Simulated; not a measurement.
# SnO trilayer: valence photoemission at three photon energies

SnO trilayer; a = 3.871 Å in the plane. Calculated with the PBEsol functional (a plane-wave cutoff of 420 eV and 10 × 10 × 1 k-points). Each shell's density of states is weighted with its atomic cross section and its angular factor (linearly polarised light, analyser at 10°) and broadened (Gaussian of 0.3 eV, Lorentzian of 0.1 eV growing by 0.05 eV per eV of depth). Atoms further below the surface count less.

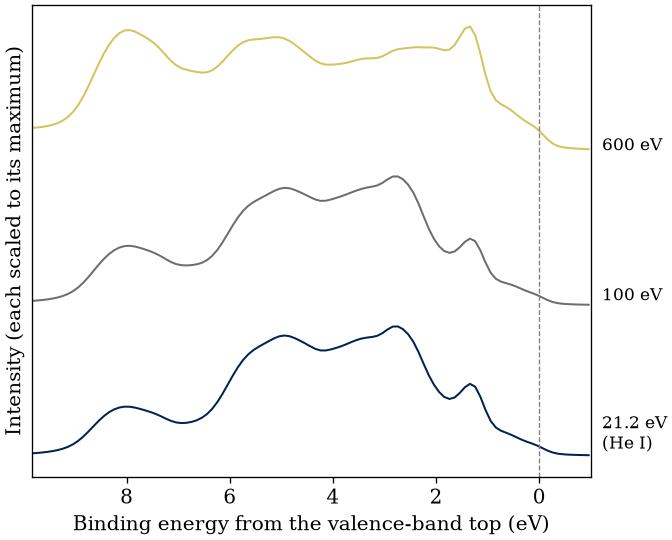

Shares of the plotted intensity:

| photon energy | O 2p (%) | Sn 5s (%) | Sn 4d (%) | Sn 5p (%) |
| --- | --- | --- | --- | --- |
| 21.2 eV (He I) | 92 | 0 | 0 | 8 |
| 100 eV | 91 | 4 | 2 | 0 |
| 600 eV | 31 | 30 | 17 | 13 |

Sn 5s gives 0 % of the plotted intensity at 21.2 eV and 30 % at 600 eV. Another strong line lies outside the plot: Sn 4d at 21.1 eV (with 100 and 600 eV photons). Measured levels of such inner shells lie deeper. Spin–orbit coupling, left out here, splits the Sn 4d line. With the lifetime broadening chosen here, its tail reaches into the plot and counts in the shares. Deeper filled states (mostly O 2s, near 18.4 eV) aren't shown.

Measured spectra hold satellites and a background too, and their peaks are shifted by self-energy effects.

The run (SCF, states at listed k-points and DOS, PBEsol, SnO, 12 atoms, k-mesh 10×10×1, cutoff 420 eV) took 72 s on 4 threads of Arm Neoverse V1, shared host.
